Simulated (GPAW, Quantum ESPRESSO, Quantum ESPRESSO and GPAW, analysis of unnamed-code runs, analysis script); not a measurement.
**H_i in AlH3 (R-3c): one cell, two programs (Quantum ESPRESSO and GPAW)**

Aim: the levels of H_i in AlH3 (R-3c) from two independent programs, on the same model: a cell of 64 host atoms with 1 H put in. One script applies the same correction to both.

Calculated with Quantum ESPRESSO and GPAW; two programs on one cell.

### Step 1. The starting structure

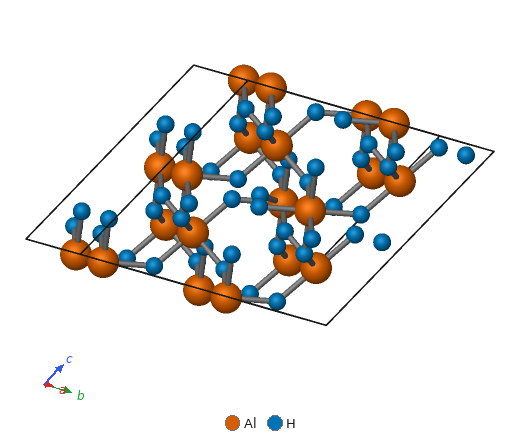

The cell as given, from a free direction (aluminium orange, hydrogen blue). Bonds to atoms that aren't drawn are left out. Some periodic images of atoms are drawn too.

The cell holds 65 atoms: 16 Al and 49 H. Its edges and angles: a = 9.315 Å, b = 9.315 Å, c = 9.315 Å, α = 55.6°, β = 55.6°, γ = 55.6°. It derives from AlH3 (space group R-3c). Nearest the centre at fractional (0.460, 0.107, 0.255): H65 at 0.00 Å, H5 at 1.47 Å, H54 at 1.47 Å, H4 at 1.55 Å, H7 at 1.61 Å, Al1 at 1.64 Å, Al42 at 2.08 Å, H40 at 2.39 Å.

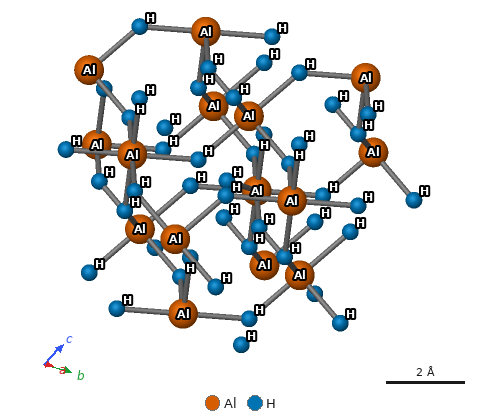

The atoms within 5 Å of the centre. Bonds to atoms that aren't drawn are left out.

Coordinates:

```xyz
65
Lattice="4.3441 2.5081 7.8486 -4.3441 2.5081 7.8486 0.0000 -5.0161 7.8486" Properties=species:S:1:pos:R:3 pbc="T T T"
Al    0.0000    0.0000    5.8865
Al    0.0000    0.0000    0.0000
H    -0.7544    1.2013    4.9054
H     1.4176    0.0527    4.9054
H     0.6631    1.2540    6.8675
H    -1.4176   -0.0527    6.8675
H     0.7544   -1.2013    6.8675
H    -0.6631   -1.2540    4.9054
Al    0.0000   -2.5081    9.8108
Al    0.0000   -2.5081    3.9243
H    -0.7544   -1.3067    8.8297
H     1.4176   -2.4553    8.8297
H     0.6631   -1.2540   10.7918
H    -1.4176   -2.5608   10.7918
H     0.7544   -3.7094   10.7918
H    -0.6631   -3.7621    8.8297
Al   -2.1720    1.2540    9.8108
Al   -2.1720    1.2540    3.9243
H    -2.9265    2.4553    8.8297
H    -0.7544    1.3067    8.8297
H    -1.5089    2.5081   10.7918
H    -3.5896    1.2013   10.7918
H    -1.4176    0.0527   10.7918
H    -2.8352    0.0000    8.8297
Al   -2.1720   -1.2540   13.7351
Al   -2.1720   -1.2540    7.8486
H    -2.9265   -0.0527   12.7540
H    -0.7544   -1.2013   12.7540
H    -1.5089    0.0000   14.7161
H    -3.5896   -1.3067   14.7161
H    -1.4176   -2.4553   14.7161
H    -2.8352   -2.5081   12.7540
Al    2.1720    1.2540    9.8108
Al    2.1720    1.2540    3.9243
H     1.4176    2.4553    8.8297
H     3.5896    1.3067    8.8297
H     2.8352    2.5081   10.7918
H     0.7544    1.2013   10.7918
H     2.9265    0.0527   10.7918
H     1.5089    0.0000    8.8297
Al    2.1720   -1.2540   13.7351
Al    2.1720   -1.2540    7.8486
H     1.4176   -0.0527   12.7540
H     3.5896   -1.2013   12.7540
H     2.8352    0.0000   14.7161
H     0.7544   -1.3067   14.7161
H     2.9265   -2.4553   14.7161
H     1.5089   -2.5081   12.7540
Al    0.0000    2.5081   13.7351
Al    0.0000    2.5081    7.8486
H    -0.7544    3.7094   12.7540
H     1.4176    2.5608   12.7540
H     0.6631    3.7621   14.7161
H    -1.4176    2.4553   14.7161
H     0.7544    1.3067   14.7161
H    -0.6631    1.2540   12.7540
Al    0.0000    0.0000   17.6594
Al    0.0000    0.0000   11.7729
H    -0.7544    1.2013   16.6783
H     1.4176    0.0527   16.6783
H     0.6631    1.2540   18.6404
H    -1.4176   -0.0527   18.6404
H     0.7544   -1.2013   18.6404
H    -0.6631   -1.2540   16.6783
H     1.5304    0.1427    6.4488
```

Known beforehand: the electronic dielectric constant, (5.00, 5.00, 5.21) along x, y and z, and the static one, (11.75, 11.75, 14.61) along x, y and z, from a response run on this crystal (DFPT, PBEsol, ph.x of Quantum ESPRESSO) at that run's own cell.

The cell's shortest repeat is 8.7 Å.

### Step 2. Quantum ESPRESSO: the charge states

Each charge needs its own total energy at its own relaxed structure. The first state starts from small random displacements of the atoms near the defect, and the others from the structure of a charge already relaxed. A uniform background keeps charged cells neutral.

Method: Quantum ESPRESSO plane-wave DFT, PBEsol, GBRV 1.5 PBEsol potentials. One state in full; the table below says how the others differ.

Contents of pw.in:

```
&CONTROL
  calculation = 'relax'
  prefix = 'pwscf'
  outdir = './tmp'
  pseudo_dir = './pseudo'
  tprnfor = .true.
  disk_io = 'low'
  nstep = 70
  forc_conv_thr = 0.00097
  etot_conv_thr = 0.0001
/
&SYSTEM
  ibrav = 0
  nat = 65
  ntyp = 2
  ecutwfc = 40
  ecutrho = 324
  nbnd = 53
  occupations = 'fixed'
  tot_charge = -1
  nosym = .true.
/
&ELECTRONS
  conv_thr = 6d-08
  electron_maxstep = 100
  mixing_beta = 0.5
/
&IONS
  ion_dynamics = 'bfgs'
/
ATOMIC_SPECIES
Al    26.9815 al_pbesol_v1.uspp.F.UPF
H      1.0080 h_pbesol_v1.4.uspp.F.UPF
CELL_PARAMETERS angstrom
   4.3440843242    2.5080583060    7.8486105122
  -4.3440843242    2.5080583060    7.8486105122
   0.0000000000   -5.0161164122    7.8486105112
ATOMIC_POSITIONS crystal
Al     0.2536449718    0.2538953918    0.2473082063
Al     0.0000000000    0.0000000000    0.0000000000
[... 1 atom line left out ...]
H      0.3708508738    0.0519594159    0.1977598621
H      0.4526204251    0.2922536163    0.1259704123
[... 1 atom line left out ...]
H      0.2960297752    0.1294823380    0.4543138392
[... 26 atom lines left out ...]
Al     0.4978467091    0.0069285498   -0.0032552633
[... 5 atom lines left out ...]
H      0.5460146632    0.2079757395    0.3743590426
[... 1 atom line left out ...]
Al     0.5025090938    0.0011019131    0.4932329837
[... 4 atom lines left out ...]
H      0.7978291287    0.1226100608    0.9579971354
H      0.5495156117    0.2030986029    0.8785689040
[... 2 atom lines left out ...]
H      0.7019048287    0.8705876579    0.0467666166
[... 2 atom lines left out ...]
H      0.6294299141    0.9479798870    0.3019485604
[... 10 atom lines left out ...]
H      0.4563573795    0.1031207620    0.2569450173
K_POINTS crystal
1
0.25 0.25 0.25 1.0
```

Contents of pp_potential.in:

```
&INPUTPP
  prefix = 'pwscf'
  outdir = './tmp'
  filplot = 'potential.dat'
  plot_num = 11
/
&PLOT
  nfile = 1
  filepp(1) = 'potential.dat'
  iflag = 3
  output_format = 6
  fileout = 'potential.cube'
/
```

Launch:

```sh
$ OMP_NUM_THREADS=1 mpirun -n 4 pw.x -in pw.in > pw.out
$ OMP_NUM_THREADS=1 mpirun -n 4 pp.x -in pp_potential.in > pp_potential.out
```

Log:

```text
[shortened: banners, details of potentials and solvers, and blank lines are left out]
     bravais-lattice index     =            0
     lattice parameter (alat)  =      17.6021  a.u.
     unit-cell volume          =    3462.3941 (a.u.)^3
     number of atoms/cell      =           65
     number of atomic types    =            2
     number of electrons       =        98.00
     number of Kohn-Sham states=           53
     kinetic-energy cutoff     =      40.0000  Ry
     charge density cutoff     =     324.0000  Ry
     scf convergence threshold =      6.0E-08
     mixing beta               =       0.5000
     number of iterations used =            8  plain     mixing
     energy convergence thresh.=      1.0E-04
     force convergence thresh. =      9.7E-04
     Exchange-correlation= SLA  PW   PSX  PSC
                           (   1   4  10   8   0   0   0)
     nstep                     =           70
     crystal axes: (cart. coord. in units of alat)
               a(1) = (   0.466373   0.269260   0.842612 )
[...]
total energy              =    -162.47702561 Ry
     estimated scf accuracy    <          1.5E-09 Ry
     iteration #  6     ecut=    40.00 Ry     beta= 0.50
[...]
k = 0.0000-0.0000 0.2967 ( 14823 PWs)   bands (ev):
    -7.4670  -6.3682  -5.3969  -5.2776  -5.2230  -5.0889  -5.0641  -5.0038
[...]
highest occupied, lowest unoccupied level (ev):     2.6265    4.5085
!    total energy              =    -162.47702561 Ry
     estimated scf accuracy    <          2.1E-10 Ry
[...]
convergence has been achieved in   6 iterations
     Forces acting on atoms (cartesian axes, Ry/au):
     atom    1 type  1   force =    -0.00044211    0.00022739    0.00014660
[...]
Total force =     0.003831     Total SCF correction =     0.000006
[...]
bfgs converged in  70 scf cycles and  69 bfgs steps
[...]
End of BFGS Geometry Optimization
     Final energy             =    -162.4770256128 Ry
[...]
ATOMIC_POSITIONS (crystal)
Al               0.2621511057        0.2244517054        0.2722074369
[...]
JOB DONE.
```

Run time: 10 min. Hardware: 4 MPI ranks of Arm Neoverse V2, shared host; peak memory 1.2 GiB.

The runs, on 4 MPI ranks of Arm Neoverse V2, shared host:

```csv
charge,moment held (μB),k-points,occupations,outcome,force calls,largest force component (eV/Å),time
−1,no spin,"one point at (¼, ¼, ¼)",fixed,converged,70,0.024,10 min
−1,no spin,2×2×2 shifted by half a step,fixed,converged,1,0.14,32 s
+1,no spin,"one point at (¼, ¼, ¼)",fixed,converged,41,0.020,5.8 min
+1,no spin,2×2×2 shifted by half a step,fixed,converged,1,0.051,28 s
0,1,"one point at (¼, ¼, ¼)",fixed,converged,49,0.025,15 min
0,1,2×2×2 shifted by half a step,fixed,converged,1,0.065,79 s
```

### Step 3. GPAW: the charge states

Each charge needs its own total energy at its own relaxed structure. GPAW starts from the structures that Quantum ESPRESSO relaxed in the same cell. A uniform background keeps charged cells neutral.

Method: GPAW plane-wave PAW DFT, PBEsol. One state in full; the table below says how the others differ.

Contents of run.py:

```python
import numpy as np
from ase.io import read, write
from ase.parallel import parprint, world
from gpaw import GPAW, PW
from gpaw import setup_paths
from ase.optimize import BFGS

setup_paths.insert(0, '.')
atoms = read('POSCAR')
calc = GPAW(mode=PW(550),
            xc='PBEsol',
            kpts=[[0.25, 0.25, 0.25]],
            charge=-1,
            occupations={'name': 'fermi-dirac', 'width': 0.001},
            nbands=57,
            convergence={'density': 1e-05, 'forces': 0.001},
            maxiter=150,
            symmetry='off',
            txt='gpaw.txt')
atoms.calc = calc
opt = BFGS(atoms, trajectory='relax.traj', logfile='-')
done = opt.run(fmax=0.025, steps=80)
parprint('Converged:', done)
energy = atoms.get_potential_energy()
forces = atoms.get_forces()
parprint(f'Energy: {energy:.6f} eV, largest force {np.linalg.norm(forces, axis=1).max():.4f} eV/A')
calc.write('gs.gpw')
write('final.xyz', atoms)
for s in range(calc.get_number_of_spins()):
    parprint('Levels (eV), spin', s, calc.get_eigenvalues(kpt=0, spin=s)[-16:].round(3))
field = calc.get_electrostatic_potential()
if world.rank == 0:
    np.save('potential.npy', field)
field = calc.get_pseudo_density()
if world.rank == 0:
    np.save('density.npy', field)
```

Contents of POSCAR:

```
Al H  Al H  Al H  Al H  Al H  Al H  Al H  Al H 
 1.0000000000000000
     4.3440843242390308    2.5080583060399326    7.8486105121096168
    -4.3440843242390308    2.5080583060399388    7.8486105121096168
     0.0000000000000000   -5.0161164121917476    7.8486105112058651
 Al  H   Al  H   Al  H   Al  H   Al  H   Al  H   Al  H   Al  H  
   2   6   2   6   2   6   2   6   2   6   2   6   2   6   2   7
Direct
  0.2621511057418125  0.2244517053886789  0.2722074368599099
  0.0037235225373090 -0.0027046863432491 -0.0019906070925203
[... 1 atom line left out ...]
  0.3174854032153956  0.0857868073650767  0.1632602012181600
  0.4517634287963815  0.2975165544169491  0.1246267351595471
[... 1 atom line left out ...]
  0.2497096876507836  0.1709927752729420  0.4932494301767286
[... 26 atom lines left out ...]
  0.4938718250224760  0.0055556228269517 -0.0045383266135236
[... 5 atom lines left out ...]
  0.5493884940125716  0.2011426840983962  0.3617231622357019
[... 1 atom line left out ...]
  0.4846408240022700  0.0085441328501184  0.4823849901062606
[... 4 atom lines left out ...]
  0.7991278068148178  0.1244399196523873  0.9523884080145079
  0.5474073841321699  0.2069162803533642  0.8724916387071174
[... 2 atom lines left out ...]
  0.6815881442377268  0.8940679749156728  0.0655478312263632
[... 2 atom lines left out ...]
  0.7028959723968644  0.9184273445329298  0.3157082923318326
[... 10 atom lines left out ...]
  0.4484178670135566  0.0107376554174307  0.3172072426663488
```

Launch:

```sh
$ gpaw-setup -f PBEsol Al H
$ OMP_NUM_THREADS=1 mpirun -n 4 gpaw python run.py > stdout
```

Log:

```text
[shortened: banners, details of potentials and solvers, and blank lines are left out]
Input parameters:
  mode=PW(ecut=550.0),
  charge=-1,
  convergence={'density': 1e-05, 'forces': 0.001},
  kpts=KPoints(kpts=array([[0.25, 0.25, 0.25]])),
  maxiter=150,
  nbands=57,
  occupations=Occupations(name='fermi-dirac', width=0.001),
  symmetry=Symmetry(point_group=False, time_reversal=False),
  xc=XC(name='PBEsol')
Atoms  # Å, Bohr magnetons
|    | symbol |         x |         y |         z |    initial magnetic moments |
|  0 |     Al |  0.163769 | -0.144996 |  5.955606 | ( 0.0000,  0.0000,  0.0000) |
[...]
Unit cell  # Å
| periodic |         x |         y |        z |  lengths |    angles |
|      yes |  4.344084 |  2.508058 | 7.848611 | 9.314618 | 55.598204 |
|      yes | -4.344084 |  2.508058 | 7.848611 | 9.314618 | 55.598204 |
|      yes |  0.000000 | -5.016116 | 7.848611 | 9.314618 | 55.598204 |
Number of symmetries: 1
[...]
Fermi level: 2.763
[...]
| band index |      eig [eV] | occ [0-2] |
|          0 |        -7.931 |     2.000 |
[...]
Gap: 1.931 eV
[...]
Forces  # eV/Ang
|        x |        y |        z |
| -0.01918 |  0.01069 | -0.00238 |  # Al   0
[...]
SCF iterations
|iter     | |      energy | eigst |  dens |force |
[...]
Converged in 8 steps
[...]
Energy contributions relative to reference atoms: (reference = -106042.019857)
Energy contributions:
  Kinetic:         227.601896
  Coulomb:        -203.195749
  Zero:             -0.146196
  External:          0.000000
  Xc:             -249.922355
  Entropy:          -0.000000
[...]
Free energy:    -225.662404
  Extrapolated:   -225.662404
[...]
Fermi level: 2.763
[...]
| band index |      eig [eV] | occ [0-2] |
|          0 |        -7.926 |     2.000 |
[...]
Gap: 1.934 eV
[...]
Forces  # eV/Ang
|        x |        y |        z |
|  0.00734 | -0.00594 |  0.00461 |  # Al   0
[key lines of the parts left out:]
dipole moment: (-12.521340, -24.928947, -11.355859)  # |e|*Ang
```

The runs, on 4 MPI ranks of Arm Neoverse V2, shared host:

```csv
charge,moment held (μB),k-points,occupations,outcome,force calls,largest force component (eV/Å)
−1,no spin,"one point at (¼, ¼, ¼)",0.001 eV wide,converged,6,0.018
−1,no spin,2×2×2 shifted by half a step,0.001 eV wide,converged,1,0.16
+1,no spin,"one point at (¼, ¼, ¼)",0.001 eV wide,converged,7,0.020
+1,no spin,2×2×2 shifted by half a step,0.001 eV wide,converged,1,0.046
0,1,"one point at (¼, ¼, ¼)",0.001 eV wide,converged,11,0.016
0,1,2×2×2 shifted by half a step,0.001 eV wide,converged,1,0.070
```

### Step 4. Corrections

A charged cell interacts with its periodic copies and the background. The energy of a point charge, screened by the host's static dielectric constant, removes the leading part. The potential at far atoms (Gaussian weight of 0.7 Å), less the host's and less the model's, gives a shift, which enters times the charge. Each program has its own host run, band edges and elemental references.

Quantum ESPRESSO, by state, in eV:

```csv
charge,moment (μB),"energy over the host, electrons at the valence top",point-charge term,shift at far sites,its spread,correction
−1,0,-11.366,0.206,0.152,0.097,0.054
+1,0,-16.852,0.206,0.009,0.166,0.214
0,1,-13.629,0.000,0.068,0.174,0.000
```

GPAW, by state, in eV:

```csv
charge,moment (μB),"energy over the host, electrons at the valence top",point-charge term,shift at far sites,its spread,correction
−1,0,0.877,0.206,0.150,0.097,0.055
+1,0,-4.635,0.206,0.006,0.170,0.212
0,1,-1.374,0.000,0.064,0.174,0.000
```

### Step 5. Side by side

Gap and levels in eV, each from its own valence top; in brackets without the correction:

```csv
program,gap,(+1/0),(0/−1)
Quantum ESPRESSO,2.307,3.009 (3.223),2.317 (2.263)
GPAW,2.353,3.049 (3.261),2.306 (2.251)
```

Formation energies in eV, Fermi level at the valence top, the exchanged atoms taken from or given to their elements:

```csv
charge,Quantum ESPRESSO,GPAW,difference
+1,-1.046,-1.060,-0.014
0,1.962,1.989,0.027
−1,4.279,4.295,0.016
```

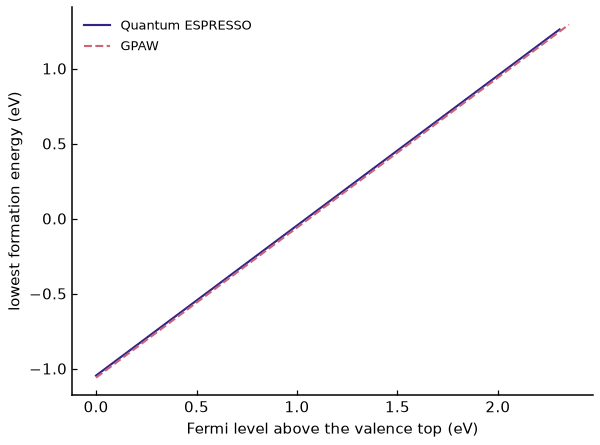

Lowest formation energy against the Fermi level, by program.

### Step 6. Outcome

```yaml
difference_in_the_gap: 0.046 eV
largest_difference_in_a_level: 0.040 eV
largest_difference_in_a_formation_energy: 0.027 eV
```

The corrected levels differ by at most 0.040 eV, at (+1/0), the gaps by 0.046 eV and the formation energies by 0.027 eV. Quantum ESPRESSO gives no stable level inside the gap between charges −1 and +1 (the lowest state changes at (+1/−1) 2.66 eV), in a gap of 2.31 eV. GPAW gives no stable level inside the gap between charges −1 and +1 (the lowest state changes at (+1/−1) 2.68 eV), in a gap of 2.35 eV. From the first structures the second relaxations gained at most 0.004 eV. The remarks that follow take the numbers of Quantum ESPRESSO. Of the steps between neighbouring charges, (+1/0) (3.01 eV) and (0/−1) (2.32 eV) lie outside the gap. Where such a step puts a carrier into a host band, it costs more at these k-points than at the band edge (no band-filling term is applied), and its value means little; where the carrier stays bound, the too small gap or a large relaxation puts the step outside. The step into charge 0 lies higher than the step out of it, so by these energies that charge is never the lowest (negative-U order). At charge 0 the farther half of the atoms holds 50 % of the site moments, so the unpaired carrier is spread over the cell. At charge 0 the highest filled level, taken at these k-points, reaches the height of the host's conduction bottom or passes it, so a bound state there is at best a resonance with the band. The largest move off an ideal site is 0.8 Å at charge −1 and 1.2 Å at +1; each charge was relaxed from one start, so a lower structure may have been missed. The added atom ends up to 1.2 Å from its starting site, where the model charge stands; other sites weren't tried, so a charge may sit in a place that isn't its lowest. The potential shift scatters over the far sites; times the charge that is up to 0.17 eV, a measure of how far the corrections hold. At the relaxations' single k-point the defect-free supercell missed the unit cell's energy by 0.02 eV an atom, so the energies were taken again on a 2×2×2 mesh, where forces reach 0.14 eV/Å: the structures are not quite minima there. Under Al-rich conditions the lowest formation energy of the charges run is negative for Fermi levels from 0.00 to 0.99 eV. Under H-rich conditions the lowest formation energy of the charges run is negative for Fermi levels from 0.00 to 1.05 eV. The elemental reference is the H2 molecule, taken at 0 K, with no correction of the binding and no zero-point energy. Core time for the states listed: 2.2 h with Quantum ESPRESSO, the first from displaced ideal sites and the others chained to it, on shared hosts. Agreement tests the programs, not the model: both share the functional, the cell, the sampling and the correction. Limits: periodic copies of the defect are only 8.7 Å apart; PBEsol makes the gap too small and tends to spread out bound carriers; force components of up to 0.16 eV/Å remain in a run at the final settings.

[Logs are printed without paths, hosts, clocks, repeated set-up lines and the standing remarks that a program may print on its own settings, such as how far it seeks lower states.]

[Hosts, paths, dates, database ids (printed as entryN), source tags and the programs' standing remarks are cut or masked in the printed files.]

[Where a table of states has a column of steps, it counts the stored structures, which are thinned; the runs took as many ionic steps or more.]

[For some hosts the program warned that the k-mesh of the response run may be too coarse for force constants and the static dielectric constant; such warnings are not shown here.]

[This study's Quantum ESPRESSO runs used version 7.5.]
